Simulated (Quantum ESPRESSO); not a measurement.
# Atoms in ZrC

ZrC (space group Fm3̄m, No. 225), a = 4.668 Å. The picture shows the structure after relaxing cell and atoms with PBEsol in Quantum ESPRESSO.

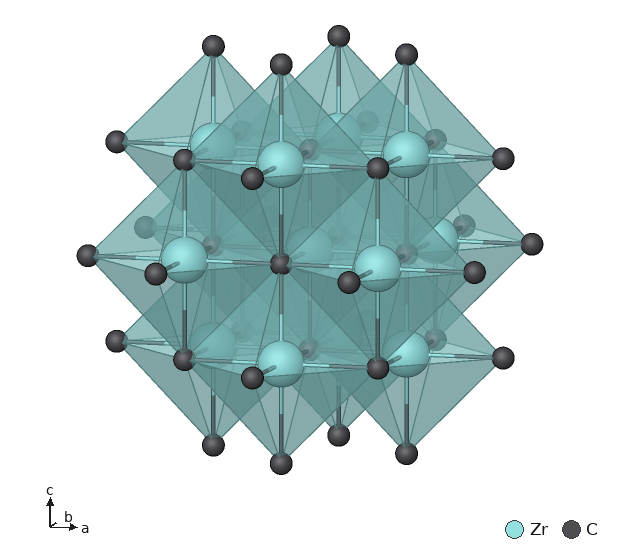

The Zr atoms sit inside the shaded polyhedra. The frame is the conventional cell. Atoms beyond the cell are drawn where they complete the neighbours of those inside.

Each Zr has six C neighbours, 2.33 Å away, at the corners of a regular octahedron. The ZrC₆ octahedra share edges and corners with one another. Each C is bound to six Zr. Taken together, the bonds run through the whole crystal in three dimensions.

The conventional cell holds 4 formula units in 101.7 Å³, which makes a density of 6.74 g/cm³.

Cost of the run (Quantum ESPRESSO's pw.x, cell relaxation, PBEsol, ZrC, 2 atoms, k-mesh 16×16×16, cutoff 612.3 eV): 16 s of wall time on 8 MPI ranks of Arm Neoverse V2, shared host.

[This study's Quantum ESPRESSO runs used version 7.5.]
